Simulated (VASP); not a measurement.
# Density of states of Cu₂O

Cuprite (Cu₂O), cubic, space group Pn3̄m (No. 224); a = 4.308 Å. Calculated in VASP with the PBE functional (8 × 8 × 8 k-points). The cell was relaxed with PBE. Zero is the top of the valence band.

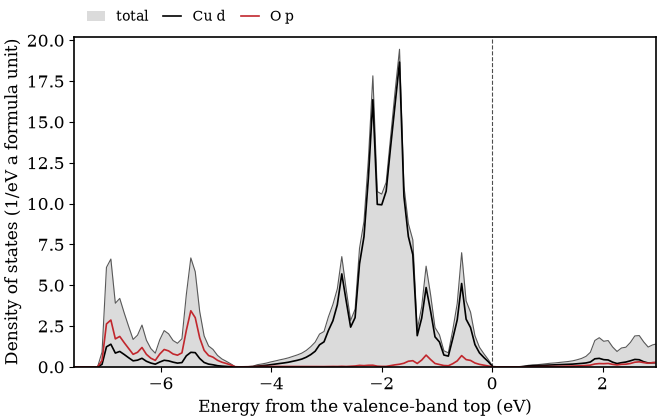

A gap of 0.47 eV parts the filled from the empty states on this mesh. The filled states reach without a break from zero down to about −4.3 eV and hold 20 electrons a formula unit; taken together they are mostly Cu d (about 85 %). The next group, from −7.1 to −4.7 eV, holds 6 electrons: mainly O p (about 50 %). The run's other about 2.1 electrons a formula unit lie deeper. In the first eV above the gap the states are mainly Cu d (about 50 %). Gaps from PBE tend to fall short of measured ones. The curves by orbital and the shares of the total count only what lies inside spheres round the atoms; the rest lies between them.

Measured cost: 19 s on 4 MPI ranks of Intel Xeon 6975P-C (Granite Rapids), shared host (VASP, SCF and DOS, PBE, Cu2O, 6 atoms, k-mesh 8×8×8, cutoff 520 eV).
